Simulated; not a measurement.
**CHOSi+ (singlet): correlated methods under varied settings**

What do other methods and options give for CHOSi+ (singlet) at this geometry, and how long do they take?

Method: the settings change from run to run; program: unnamed code, Gaussian basis.

25 further runs of the same task are left out: 9 that didn't finish, 16 set aside as unsound or not needed.

## Step 1: The system

The geometry is a PBE0/def2-TZVP stationary point (not a proven minimum) of the parent state, kept for this charge and spin.

4 atoms, charge 1, spin multiplicity 1.

Atoms are counted from 1 here; the program's logs count them from 0.

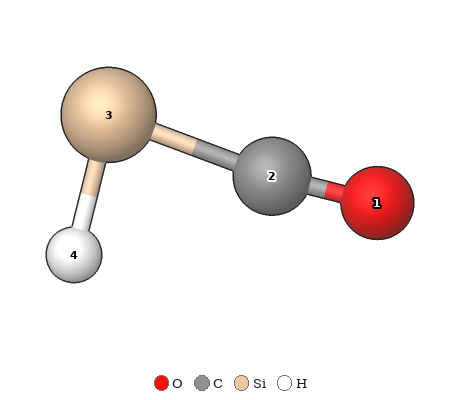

The structure; oxygen red, carbon grey, silicon light orange, hydrogen white; atoms are numbered from 1 in the order of the file.

## Step 2: HF/6-31G*

The input, in.yaml:

```yaml
crystal:
  periodic: [false, false, false]
  atoms:
    - {symbol: O, position_ang: [0.000000, 0.008101, 1.755319]}
    - {symbol: C, position_ang: [0.000000, 0.052092, 0.612788]}
    - {symbol: Si, position_ang: [0.000000, -0.078659, -1.220644]}
    - {symbol: H, position_ang: [0.000000, 1.442456, -1.152508]}
basis:
  gaussian: {orbitals: "6-31G*"}
total_charge: 1
magnetization: {spin_polarized: true, initial_magnetization: 0}
hamiltonian: {xc: hf}
scf: {lower_state_search: off}
output: {orbitals: {seedname: orbitals}}
```

Command:

```
dft run in.yaml --threads 1 --pin off --events-out ev --progress --plain --max-ram 2393MiB
```

Output:

```text
Functional definition: HF
  name "HF"
  cite "Fock, Z. Phys. 61, 126 (1930) doi:10.1007/BF01340294"
  parent pbe
  exchange = exact_x
  correlation = 0
these checks for a lower state are left out or cut short: stability, starts, cluster_reference, orbital_swaps, neighbouring_geometries, increment
468 factors; integrals over basis functions are off by at most 1.0e-3 eV
mean field evaluation 1: about -10928.9416 eV, gradient 3.7e1 eV
mean field evaluation 2: about -10928.9867 eV, gradient 3.7e1 eV
mean field evaluation 4: about -10935.4334 eV, gradient 4.0e0 eV
mean field evaluation 8: about -10935.5747 eV, gradient 1.1e-1 eV
mean field -10935.57498642 eV, -401.8749683519 hartree, gradient 6.6e-6 eV, S^2 0.000000; 0 other end points of the search recorded, 0 dependent functions left out
reference -10935.57498642 eV, -401.8749683519 hartree; 14, 14 occupied and 37, 37 virtual orbitals, 468 factors
Total energy: -10935.57498642 eV, -401.8749683519 hartree
Checks for a lower state left out: stability, starts, cluster_reference, orbital_swaps, neighbouring_geometries, increment
```

Wall time 0.27 s (1 thread of Arm Neoverse V1, shared host).

From the report: ⟨S²⟩ of the determinant 0.000 (pure singlet: 0.00).

## Step 3: BCCD(T) on RHF/cc-pVDZ

The input, in.yaml:

```yaml
crystal:
  periodic: [false, false, false]
  atoms:
    - {symbol: O, position_ang: [0.000000, 0.008101, 1.755319]}
    - {symbol: C, position_ang: [0.000000, 0.052092, 0.612788]}
    - {symbol: Si, position_ang: [0.000000, -0.078659, -1.220644]}
    - {symbol: H, position_ang: [0.000000, 1.442456, -1.152508]}
basis:
  gaussian: {orbitals: cc-pVDZ, point_charges: [{charge: -0.50, position_ang: [4.072, 0.945, 0.291]}]}
total_charge: 1
magnetization: {spin_polarized: false}
correlation: {method: bccd_t, electrons: outside_noble_gas}
output: {forces: true}
```

Launched as before.

Output, cut to the lines that bear on the results:

```text
Functional definition: HF
  name "HF"
  cite "Fock, Z. Phys. 61, 126 (1930) doi:10.1007/BF01340294"
  parent pbe
[...]
490 factors; integrals over basis functions are off by at most 1.3e-3 eV
[...]
mean field -10938.02671560 eV, -401.9650677375 hartree, gradient 2.6e-6 eV, S^2 0.000000; 2 other end points of the search recorded, 0 dependent functions left out; unrestricted orbitals would lower it
7 core orbitals not correlated: weight in the atoms' cores, before any rotation towards them, 1.000 or more for the frozen orbitals, at most 0.000 for the correlated occupied ones
reference -10938.02671560 eV, -401.9650677375 hartree; 7, 7 occupied and 37, 37 virtual orbitals, 490 factors
second order -10.21559653 eV of doubles, -0.00000000 eV of singles
cycle   1  -10.09901983 eV  change    1.2e-1 eV  update   1.2e-1
[...]
cycle  14  -10.72767576 eV  change   -4.8e-6 eV  update   1.6e-6
perturbative correction -0.48475226 eV, -0.0178143168 hartree
[...]
Total energy: -10949.23914361 eV, -402.3771168669 hartree
Atom 0 at     0.000000     0.008101     1.755319 Å, force    -0.005088     0.018168    -0.967093 eV/Å
Atom 1 at     0.000000     0.052092     0.612788 Å, force     0.191103     0.237199     4.408497 eV/Å
Atom 2 at     0.000000    -0.078659    -1.220644 Å, force     0.217206    -0.126653    -3.320798 eV/Å
Atom 3 at     0.000000     1.442456    -1.152508 Å, force    -0.007438    -0.032467    -0.055882 eV/Å
Dipole moment:     0.074440     0.070765    -0.291378 e Å
```

It took 2.7 s on 1 thread of Arm Neoverse V1, shared host.

From the report: correlation -11.2124 eV; largest double amplitude 0.08.

## Step 4: NEVPT4(SD)(12,8)/STO-3G

The input, in.yaml:

```yaml
crystal:
  periodic: [false, false, false]
  atoms:
    - {symbol: O, position_ang: [0.000000, 0.008101, 1.755319]}
    - {symbol: C, position_ang: [0.000000, 0.052092, 0.612788]}
    - {symbol: Si, position_ang: [0.000000, -0.078659, -1.220644]}
    - {symbol: H, position_ang: [0.000000, 1.442456, -1.152508]}
basis:
  gaussian: {orbitals: STO-3G}
total_charge: 1
correlation: {method: fic_nevpt4_sd, electrons: outside_noble_gas, active_space: {window: {electrons: 12, orbitals: 8}}}
```

The command is unchanged.

Output:

```text
Functional definition: HF
  name "HF"
  cite "Fock, Z. Phys. 61, 126 (1930) doi:10.1007/BF01340294"
  parent pbe
  exchange = exact_x
  correlation = 0
247 factors; integrals over basis functions are off by at most 4.3e-5 eV
mean field evaluation 1: about -10802.5677 eV, gradient 3.8e1 eV
mean field evaluation 2: about -10802.6033 eV, gradient 3.8e1 eV
mean field evaluation 4: about -10807.3282 eV, gradient 2.4e0 eV
mean field evaluation 8: about -10807.3680 eV, gradient 3.3e-2 eV
mean field -10807.36403995 eV, -397.1633029736 hartree, gradient 3.7e-7 eV, S^2 0.000000; 0 other end points of the search recorded, 0 dependent functions left out; unrestricted orbitals would lower it
reference -10807.36403995 eV, -397.1633029736 hartree; 14, 14 occupied and 6, 6 virtual orbitals, 247 factors
state -10810.23851945 eV, -397.2689381469 hartree
state -10810.23851945 eV, -397.2689381469 hartree; corrected -10812.80245608 eV, -397.3631610802 hartree
WARN: 1 active orbitals are nearly empty or full. The corrections depend on them more than the energy does, and are more stable in an active space without them
Total energy: -10812.80245608 eV, -397.3631610802 hartree
```

Run time: 1.6 s. Hardware: 1 thread of Arm Neoverse V1, shared host.

From the report: 400 determinants; active occupations 2.00, 2.00, 2.00, 1.99, 1.94, 1.92, 0.08, 0.07. The report marks this result as in doubt.

## Step 5: HF/cc-pVDZ

Changes to in.yaml since step 4:

```diff
@@ -8,4 +8,6 @@
 basis:
-  gaussian: {orbitals: STO-3G}
+  gaussian: {orbitals: cc-pVDZ}
 total_charge: 1
-correlation: {method: fic_nevpt4_sd, electrons: outside_noble_gas, active_space: {window: {electrons: 12, orbitals: 8}}}
+magnetization: {spin_polarized: false}
+hamiltonian: {xc: hf}
+output: {forces: true, orbitals: {seedname: orbitals}}
```

Launched as before.

Output, cut to the lines that bear on the results:

```text
Functional definition: HF
  name "HF"
  cite "Fock, Z. Phys. 61, 126 (1930) doi:10.1007/BF01340294"
  parent pbe
[...]
490 factors; integrals over basis functions are off by at most 1.3e-3 eV
[...]
mean field -10936.29114593 eV, -401.9012867286 hartree, gradient 1.8e-5 eV, S^2 0.000000; 0 other end points of the search recorded, 0 dependent functions left out
[...]
reference -10936.29114593 eV, -401.9012867286 hartree; 14, 14 occupied and 37, 37 virtual orbitals, 490 factors
Total energy: -10936.29114593 eV, -401.9012867286 hartree
Atom 0 at     0.000000     0.008101     1.755319 Å, force    -0.000000     0.265838    -6.650080 eV/Å
Atom 1 at     0.000000     0.052092     0.612788 Å, force     0.000000    -0.073736    10.537475 eV/Å
Atom 2 at     0.000000    -0.078659    -1.220644 Å, force     0.000000     0.084993    -3.779729 eV/Å
Atom 3 at     0.000000     1.442456    -1.152508 Å, force    -0.000000    -0.277095    -0.107666 eV/Å
Dipole moment:     0.000000     0.086874    -0.421641 e Å
```

Run time: 0.45 s. Hardware: 1 thread of Arm Neoverse V1, shared host.

## Step 6: BCCD(T) on UHF/STO-3G

Changes to in.yaml since step 5:

```diff
@@ -8,6 +8,7 @@
 basis:
-  gaussian: {orbitals: cc-pVDZ}
+  gaussian: {orbitals: STO-3G, fitting: {mean_field: def2-universal-jkfit}}
 total_charge: 1
-magnetization: {spin_polarized: false}
-hamiltonian: {xc: hf}
-output: {forces: true, orbitals: {seedname: orbitals}}
+magnetization: {spin_polarized: true, initial_magnetization: 0}
+correlation: {method: bccd_t, electrons: outside_noble_gas}
+accuracy: high
+output: {forces: true}
```

Same command.

Output, cut to the lines that bear on the results:

```text
Functional definition: HF
  name "HF"
  cite "Fock, Z. Phys. 61, 126 (1930) doi:10.1007/BF01340294"
  parent pbe
[...]
298 factors; integrals over basis functions are off by at most 7.5e-3 eV
[...]
mean field -10807.39335909 eV, -397.1643804323 hartree, gradient 1.7e-8 eV, S^2 0.165940; 9 other end points of the search recorded, 0 dependent functions left out
determinant -10807.39335909 eV, -397.1643804323 hartree, with singles and doubles -10812.75880812 eV, -397.3615570474 hartree
determinant -10805.28220852 eV, -397.0867970799 hartree, with singles and doubles -10810.69887957 eV, -397.2858560691 hartree
7 core orbitals not correlated: weight in the atoms' cores, before any rotation towards them, 1.000 or more for the frozen orbitals, at most 0.000 for the correlated occupied ones
reference -10807.39335909 eV, -397.1643804323 hartree; 7, 7 occupied and 6, 6 virtual orbitals, 298 factors
second order -4.89463775 eV of doubles, -0.00000000 eV of singles
cycle   1  -5.38169253 eV  change   -1.6e-2 eV  update   3.4e-2
[...]
cycle  27  -5.35080393 eV  change   -1.7e-9 eV  update   1.2e-9
perturbative correction -0.22924205 eV, -0.0084244898 hartree
[...]
Total energy: -10812.97340506 eV, -397.3694433395 hartree
Atom 0 at     0.000000     0.008101     1.755319 Å, force     0.000000    -0.294503     6.570412 eV/Å
Atom 1 at     0.000000     0.052092     0.612788 Å, force    -0.000000     0.435351    -2.892816 eV/Å
Atom 2 at     0.000000    -0.078659    -1.220644 Å, force     0.000000     0.399335    -3.475862 eV/Å
Atom 3 at     0.000000     1.442456    -1.152508 Å, force    -0.000000    -0.540183    -0.201734 eV/Å
Dipole moment:    -0.000000     0.019641    -0.171647 e Å
```

Run time: 1.3 s. Hardware: 1 thread of Arm Neoverse V1, shared host.

From the report: ⟨S²⟩ of the determinant 0.166 (pure singlet: 0.00); correlation -5.5800 eV; largest double amplitude 0.11.

## Step 7: MRCISD+Q(relaxed)(8,6)/6-31G

The input, in.yaml:

```yaml
crystal:
  periodic: [false, false, false]
  atoms:
    - {symbol: O, position_ang: [0.000000, 0.008101, 1.755319]}
    - {symbol: C, position_ang: [0.000000, 0.052092, 0.612788]}
    - {symbol: Si, position_ang: [0.000000, -0.078659, -1.220644]}
    - {symbol: H, position_ang: [0.000000, 1.442456, -1.152508]}
basis:
  gaussian: {orbitals: 6-31G}
total_charge: 1
correlation: {method: fic_mrcisd_q_relaxed, electrons: outside_noble_gas, active_space: {window: {electrons: 8, orbitals: 6}}}
```

Same command.

Output, cut to the lines that bear on the results:

```text
Functional definition: HF
  name "HF"
  cite "Fock, Z. Phys. 61, 126 (1930) doi:10.1007/BF01340294"
  parent pbe
[...]
374 factors; integrals over basis functions are off by at most 2.1e-4 eV
[...]
mean field -10932.83796301 eV, -401.7743845968 hartree, gradient 2.1e-6 eV, S^2 0.000000; 1 other end points of the search recorded, 0 dependent functions left out; unrestricted orbitals would lower it
reference -10932.83796301 eV, -401.7743845968 hartree; 14, 14 occupied and 19, 19 virtual orbitals, 374 factors
state -10935.64407704 eV, -401.8775073855 hartree
contracted CI cycle   1: correlation 0.00000000 eV, 0.0000000000 hartree, residual 1.86e1 eV
contracted CI cycle   2: correlation -4.28073481 eV, -0.1573141028 hartree, residual 4.47e0 eV
contracted CI cycle   3: correlation -4.55945876 eV, -0.1675570188 hartree, residual 1.99e0 eV
[...]
contracted CI cycle   6: correlation -4.63070245 eV, -0.1701751762 hartree, residual 2.59e-1 eV
contracted CI cycle   7: correlation -4.63180080 eV, -0.1702155398 hartree, residual 1.29e-1 eV
contracted CI cycle   8: correlation -4.63204980 eV, -0.1702246903 hartree, residual 6.30e-2 eV
contracted CI cycle   9: correlation -4.63211556 eV, -0.1702271071 hartree, residual 3.08e-2 eV
contracted CI cycle  10: correlation -4.63213230 eV, -0.1702277224 hartree, residual 1.38e-2 eV
contracted CI cycle  11: correlation -4.63213548 eV, -0.1702278391 hartree, residual 6.59e-3 eV
contracted CI cycle  12: correlation -4.63213612 eV, -0.1702278625 hartree, residual 3.79e-3 eV
contracted CI cycle  13: correlation -4.63213633 eV, -0.1702278705 hartree, residual 2.00e-3 eV
contracted CI cycle  14: correlation -4.63213640 eV, -0.1702278730 hartree, residual 9.89e-4 eV
state -10935.64407704 eV, -401.8775073855 hartree; corrected -10940.69159758 eV, -402.0630003441 hartree
Total energy: -10940.69159758 eV, -402.0630003441 hartree
```

It took 1.8 s on 1 thread of Arm Neoverse V1, shared host.

From the report: 113 determinants; active occupations 2.00, 1.99, 1.94, 1.93, 0.08, 0.06.

## Step 8: MRCISD+Q(6,4)/6-31G

Changes to in.yaml since step 7:

```diff
@@ -10,2 +10,2 @@
 total_charge: 1
-correlation: {method: fic_mrcisd_q_relaxed, electrons: outside_noble_gas, active_space: {window: {electrons: 8, orbitals: 6}}}
+correlation: {method: fic_mrcisd_q, electrons: outside_noble_gas, active_space: {window: {electrons: 6, orbitals: 4}}}
```

The command is unchanged.

Output, cut to the lines that bear on the results:

```text
Functional definition: HF
  name "HF"
  cite "Fock, Z. Phys. 61, 126 (1930) doi:10.1007/BF01340294"
  parent pbe
[...]
374 factors; integrals over basis functions are off by at most 2.1e-4 eV
[...]
mean field -10932.83796301 eV, -401.7743845968 hartree, gradient 2.1e-6 eV, S^2 0.000000; 1 other end points of the search recorded, 0 dependent functions left out; unrestricted orbitals would lower it
reference -10932.83796301 eV, -401.7743845968 hartree; 14, 14 occupied and 19, 19 virtual orbitals, 374 factors
state -10933.96548556 eV, -401.8158202865 hartree
contracted CI cycle   1: correlation 0.00000000 eV, 0.0000000000 hartree, residual 2.13e1 eV
contracted CI cycle   2: correlation -5.39455172 eV, -0.1982461190 hartree, residual 5.12e0 eV
contracted CI cycle   3: correlation -5.83518881 eV, -0.2144392334 hartree, residual 1.53e0 eV
contracted CI cycle   4: correlation -5.87676248 eV, -0.2159670378 hartree, residual 4.74e-1 eV
contracted CI cycle   5: correlation -5.88086466 eV, -0.2161177901 hartree, residual 1.71e-1 eV
contracted CI cycle   6: correlation -5.88141320 eV, -0.2161379485 hartree, residual 6.84e-2 eV
contracted CI cycle   7: correlation -5.88150139 eV, -0.2161411896 hartree, residual 2.79e-2 eV
contracted CI cycle   8: correlation -5.88151550 eV, -0.2161417079 hartree, residual 1.29e-2 eV
contracted CI cycle   9: correlation -5.88151833 eV, -0.2161418121 hartree, residual 5.32e-3 eV
contracted CI cycle  10: correlation -5.88151890 eV, -0.2161418330 hartree, residual 2.30e-3 eV
contracted CI cycle  11: correlation -5.88151901 eV, -0.2161418370 hartree, residual 1.03e-3 eV
state -10933.96548556 eV, -401.8158202865 hartree; corrected -10940.49472876 eV, -402.0557655482 hartree
Total energy: -10940.49472876 eV, -402.0557655482 hartree
```

Run time: 0.99 s. Hardware: 1 thread of Arm Neoverse V1, shared host.

From the report: 8 determinants; active occupations 2.00, 2.00, 1.92, 0.09.

## Step 9: BCCD on RHF/cc-pVDZ

Changes to in.yaml since step 8:

```diff
@@ -8,4 +8,6 @@
 basis:
-  gaussian: {orbitals: 6-31G}
+  gaussian: {orbitals: cc-pVDZ}
 total_charge: 1
-correlation: {method: fic_mrcisd_q, electrons: outside_noble_gas, active_space: {window: {electrons: 6, orbitals: 4}}}
+magnetization: {spin_polarized: false}
+correlation: {method: bccd, electrons: all}
+accuracy: high
```

Same command.

Output, cut to the lines that bear on the results:

```text
Functional definition: HF
  name "HF"
  cite "Fock, Z. Phys. 61, 126 (1930) doi:10.1007/BF01340294"
  parent pbe
[...]
1050 factors; integrals over basis functions are off by at most 3.6e-9 eV
[...]
mean field -10936.29121850 eV, -401.9012893954 hartree, gradient 2.2e-8 eV, S^2 0.000000; 3 other end points of the search recorded, 0 dependent functions left out; unrestricted orbitals would lower it
reference -10936.29121850 eV, -401.9012893954 hartree; 14, 14 occupied and 37, 37 virtual orbitals, 1050 factors
second order -10.53707023 eV of doubles, -0.00000000 eV of singles
cycle   1  -10.39566240 eV  change    1.4e-1 eV  update   1.2e-1
[...]
cycle  24  -11.02561168 eV  change    1.3e-9 eV  update   2.5e-9
Total energy: -10947.31683018 eV, -402.3064731514 hartree
```

It took 4 s on 1 thread of Arm Neoverse V1, shared host.

From the report: correlation -11.0256 eV; largest double amplitude 0.08.

## Step 10: CCSD on UHF/cc-pVDZ

Changes to in.yaml since step 9:

```diff
@@ -10,4 +10,4 @@
 total_charge: 1
-magnetization: {spin_polarized: false}
-correlation: {method: bccd, electrons: all}
-accuracy: high
+magnetization: {spin_polarized: true, initial_magnetization: 0}
+correlation: {method: ccsd, electrons: outside_noble_gas, diis_vectors: 4}
+scf: {lower_state_search: light}
```

Launched as before.

Output, cut to the lines that bear on the results:

```text
Functional definition: HF
  name "HF"
  cite "Fock, Z. Phys. 61, 126 (1930) doi:10.1007/BF01340294"
  parent pbe
[...]
490 factors; integrals over basis functions are off by at most 1.3e-3 eV
[...]
mean field -10936.35572805 eV, -401.9036600777 hartree, gradient 1.6e-6 eV, S^2 0.332695; 10 other end points of the search recorded, 0 dependent functions left out
determinant -10936.35572805 eV, -401.9036600777 hartree, with singles and doubles -10947.01128920 eV, -402.2952447273 hartree
determinant -10934.90431041 eV, -401.8503214631 hartree, with singles and doubles -10945.31504413 eV, -402.2329088707 hartree
determinant -10936.29114593 eV, -401.9012867286 hartree, with singles and doubles -10947.08070661 eV, -402.2977957703 hartree
7 core orbitals not correlated: weight in the atoms' cores, before any rotation towards them, 1.000 or more for the frozen orbitals, at most 0.000 for the correlated occupied ones
reference -10936.35572805 eV, -401.9036600777 hartree; 7, 7 occupied and 37, 37 virtual orbitals, 490 factors
second order -10.00864383 eV of doubles, -0.00000000 eV of singles
cycle   1  -10.66190883 eV  change   -6.3e-3 eV  update   1.3e-2
[...]
cycle  15  -10.71402916 eV  change   -5.6e-6 eV  update   5.6e-6
WARN: the results are in doubt because among natural orbitals full CI differs from the method by -0.098 eV
Total energy: -10947.06975721 eV, -402.2973933870 hartree
In doubt: among natural orbitals full CI differs from the method by -0.098 eV
```

Wall time 5.5 s (1 thread of Arm Neoverse V1, shared host).

From the report: ⟨S²⟩ of the determinant 0.333 (pure singlet: 0.00); correlation -10.7140 eV; T1 0.068; largest double amplitude 0.09. Mind the lines of doubt at the end of the log.

## Step 11: All runs side by side

Where basis and cores are those of an earlier RCCSDT(Q)/cc-pVDZ run (-10947.5923 eV), and the state is the same kind, the miss against it is given. † marks a result that the program doubts.

```
                                         level         correlated  functions  energy (eV)  from RCCSDT(Q) (meV)    time
                                     HF/6-31G*                            51  -10935.5750                        0.27 s
BCCD(T) on RHF/cc-pVDZ (beside a point charge)  outside noble gas         51  -10949.2391                         2.7 s
                     NEVPT4(SD)(12,8)/STO-3G †  outside noble gas         20  -10812.8025                         1.6 s
                                    HF/cc-pVDZ                            51  -10936.2911               11301.2  0.45 s
                         BCCD(T) on UHF/STO-3G  outside noble gas         20  -10812.9734                         1.3 s
                  MRCISD+Q(relaxed)(8,6)/6-31G  outside noble gas         33  -10940.6916                         1.8 s
                           MRCISD+Q(6,4)/6-31G  outside noble gas         33  -10940.4947                        0.99 s
                           BCCD on RHF/cc-pVDZ                all         51  -10947.3168                           4 s
                         CCSD on UHF/cc-pVDZ †  outside noble gas         51  -10947.0698                 522.6   5.5 s
```

## Step 12: Results

| quantity | value |
| --- | --- |
| runs | 9 |
| quickest | HF/6-31G*, 0.27 s |
| slowest | CCSD on UHF/cc-pVDZ †, 5.5 s |

What this shows: Total energies in different bases, with other cores or another treatment of relativity can't be set against each other. CCSD on UHF/cc-pVDZ † took 20 times as long as HF/6-31G*; the jobs differ in more than the method. Hartree-Fock, CASSCF and CASCI lack dynamic correlation by design.
